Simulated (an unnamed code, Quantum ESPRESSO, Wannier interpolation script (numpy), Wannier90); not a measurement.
# Tc: Hall conductivities by two programs, part 2 of 2

The same cell of Tc goes through two programs. Which numbers are robust?

unnamed code, and Quantum ESPRESSO with Wannier90; PBE, plane waves, spinors with spin–orbit coupling; Wannier interpolation.

So far. Step 4 (Sums over the zone): On the meshes from coarse to fine the spin Hall component z:xy at 100 K reads -412, -239 and -106 (hbar/e) S/cm. The last step changes it by about 126 %, so the sum is not converged. Step 5 (The state with spin–orbit coupling, Quantum ESPRESSO): The run, held to time reversal, converged; its Fermi energy lies at 22.71 eV on this program's zero.

**9. Sums over the zone**

Level of this step: Wannier interpolation of PBE plane-wave DFT on spinors with spin-orbit coupling, PseudoDojo norm-conserving fully relativistic potentials; rigid bands, intrinsic parts (Wannier interpolation script (numpy)).

The same sums are made on Wannier90's model.

A script takes Wannier90's subspace and gauge as they are, with no iterations of its own, and reads the exact spin matrices. Pairs of states closer than 0.02 eV are damped in the spin and orbital sums (the key broadening serves the optics alone). Meshes are rounded to multiples of the Wannier mesh, and the results are averaged over the point group, which imposes its zeros and equalities. The key l_leaves_out drops the listed p shells from the orbital operator. 

The input, berry.in:

```
seed = w
model = wannier90
reduce_mesh = true
fermi_energy = 22.71373
temperature = 100
threads = 2
electrons = 14
meshes = 24 24 12  54 54 27  78 78 39
outer_window = 15.12 66.72
frozen_window = 15.12 25.71
l_leaves_out = 2 5  # p shells of the metals
broadening = 0.2
```

Started as:

```bash
python berry.py berry.in
```

Output:

```text
Wannier interpolation of Berry-phase quantities

 bands 74, functions 36, k-points 108 (6 6 3), neighbours 8
 states in the outer window: 68 to 72; frozen: 16 to 24
 subspace: Omega_I = 30.7781 A^2 [...]; least singular value of the projections 6.67e-02; [...]; share on the trial orbitals 0.9825
 total spread 39.0812 A^2
   n      centre (A)                     spread (A^2)
   1    0.6961    1.9591    1.3859     1.2428
   2    0.6959    1.9590    1.3862     1.2427
   3   -0.3645    1.9170    0.6525     1.1857
   4   -0.3649    1.9169    0.6526     1.1856
   5   -0.6218    1.9108    1.4611     1.2176
   6   -0.6216    1.9107    1.4612     1.2176
[...]
sums are averaged over 48 operations of the point group (24 with time reversal)
 Fermi level of the model for 14 electrons at 100 K: 22.6246 eV (-89 meV from the typed one)
 model ready after 9 s

 anomalous Hall conductivity at the Fermi level (S/cm)
   mesh            T = 0: yz          zx          xy    |  T: yz          zx          xy       seconds   points summed
   24   24   12          0.0         0.0         0.0  |         0.0         0.0         0.0      10.2      6912
   54   54   27          0.0         0.0         0.0  |         0.0         0.0         0.0       9.6      6480
   78   78   39          0.0         0.0         0.0  |         0.0         0.0         0.0      23.4     15876
 mesh 24 24 12: spin Hall z:xy x:yz y:zx    -358.0     -48.0    -105.1; orbital    4061.2    5148.9    4283.4; Nernst   0.000   0.000   0.000
 mesh 54 54 27: spin Hall z:xy x:yz y:zx    -224.0     -34.7     -87.4; orbital    3979.5    5133.9    4271.8; Nernst   0.000   0.000   0.000
 mesh 78 78 39: spin Hall z:xy x:yz y:zx     -94.2      -0.1     -84.5; orbital    3959.0    5130.8    4317.2; Nernst   0.000   0.000   0.000
 largest part removed by the averaging on the shifted mesh 24 24 12 (noise of model and mesh): ahc 4, shc 74, ohc 174

 at the Fermi level, T = 100 K: states below 14.006, density of states 1.890 /eV a cell
[...]
plasma energies xx yy zz (eV):    7.672    7.672    9.162
[...]
spin Hall conductivity ((hbar/e) S/cm); rows current, columns field
   x         0.0        0.0        0.0
             0.0        0.0       -0.1
             0.0       84.5        0.0
   y         0.0        0.0        0.1
             0.0        0.0        0.0
           -84.5        0.0        0.0
   z         0.0      -94.2        0.0
            94.2        0.0        0.0
             0.0        0.0        0.0
 orbital (atom-centred) Hall conductivity ((hbar/e) S/cm); rows current, columns field
   x         0.0        0.0        0.0
             0.0        0.0     5130.8
             0.0    -4317.2        0.0
   y         0.0        0.0    -5130.8
             0.0        0.0        0.0
          4317.2        0.0        0.0
   z         0.0     3959.0        0.0
         -3959.0        0.0        0.0
             0.0        0.0        0.0
[...]
done after 52 s
```

Wall time 53 s (2 threads of Arm Neoverse V1, shared host); peak memory 0.49 GiB.

Counting electrons on the dense mesh moves the Fermi energy by -89 meV from the typed one; the mesh and smearing of the self-consistent run and the miss of the model all enter. All sums of the script use the moved value.

The model follows the run's bands within 1.5 eV of the Fermi energy to 6.7 meV r.m.s. and 29 meV at worst, inside the 50 and 400 meV that were set as limits.

On the meshes from coarse to fine the spin Hall component z:xy at 100 K reads -358, -224 and -94 (hbar/e) S/cm. The last step changes it by about 138 %, so the sum is not converged.

**10. The two chains compared**

Potentials: PAW in the unnamed code, norm-conserving in Quantum ESPRESSO. Cutoffs 500 and 966 eV, self-consistent meshes 9×9×5 and 9×9×5, smearing 0.05 and 0.05 eV.

```csv
quantity,unnamed code,Quantum ESPRESSO
spin Hall conductivity ((hbar/e) S/cm),-106,-94
"miss along the path near the Fermi energy, r.m.s. (eV)",0.01280,0.0067
```

The runs together, line y:zx. Spin Hall conductivity, y:zx against shift of the Fermi energy, zero at the neutral filling; values in (hbar/e) S/cm:

```csv
shift of the Fermi energy (eV),unnamed code,Quantum ESPRESSO
-1.4,-1177,-1162
-1.2,-913,-881
-1.0,-439,-358
-0.8,-571,-510
-0.6,-234,-216
-0.4,-350,-348
-0.2,-347,-325
0.0,-86.4,-84.5
0.2,44.4,8.2
0.4,247,229
0.6,268,155
0.8,76.1,77.5
1.0,-14.3,-21.8
1.2,48.5,53.6
1.4,51.2,33.2
```

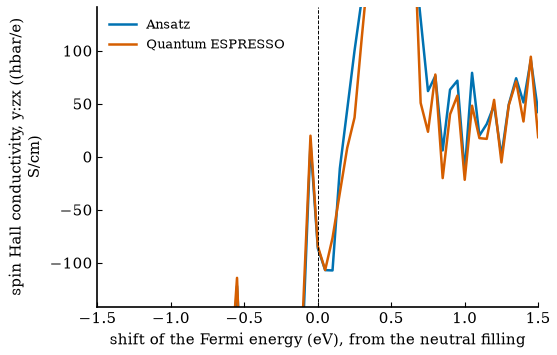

Spin Hall conductivity, y:zx, plotted against shift of the Fermi energy. Below 1 eV the curve runs off the scale.

**11. What came out**

```yaml
spin_hall_conductivity_dft: -106 (hbar/e) S/cm
spin_hall_conductivity_quantum_espresso: -94 (hbar/e) S/cm
```

The spin Hall conductivities, -106 and -94, differ by 11 % of the larger, which lies inside the last mesh step of the sums (133), so no difference between the programs is shown. In doubt for the unnamed code: the spin Hall value (not converged in the mesh; on the coarsest mesh the averaging over the point group removed a part that isn't small against it). In doubt for Quantum ESPRESSO: the spin Hall value (not converged in the mesh; on the coarsest mesh the averaging over the point group removed a part that isn't small against it). Over the scan the two curves (y:zx) lie furthest apart at a shift of 0.60 eV (268 against 155), which is 9.6 % of the larger curve's peak; it is a single point of the scan and may be an artefact of the mesh. Both models are summed by one script on like meshes, so this tests the states and the Wannier functions, not the sum. The spin operators differ too: projected for the unnamed code, exact for Quantum ESPRESSO. postw90, at 0 K, on coarse meshes and at the typed Fermi energy (+89 meV from the one used above), gives a spin Hall component z:xy of -105 on 18×18×9; sums at 0 K on such meshes scatter, so these are rough checks. The orbital Hall values in the logs, 5552 and 3959, rest on different operators (the key l_leaves_out is set in one alone) and can't be compared. Only the intrinsic part is computed; wherever there are carriers, scattering adds side-jump and skew parts of either sign.

[Logs and program files are shortened in this print: banners, set-up blocks, solver, clock and traceback lines can be left out without a mark of their own.]

[Logs are printed without paths, hosts, clocks, repeated set-up lines and the standing remarks that a program may print on its own settings, such as how far it seeks lower states.]

[Hosts, paths, dates, database ids (printed as entryN), source tags and the programs' standing remarks are cut or masked in the printed files.]

[Where a cell is said to come from a database of computed structures, the database is the Materials Project.]

[Lattice constants of own cells that a recipe calls measured were typed without a cited source.]

[This study's Quantum ESPRESSO runs used version 7.5.]
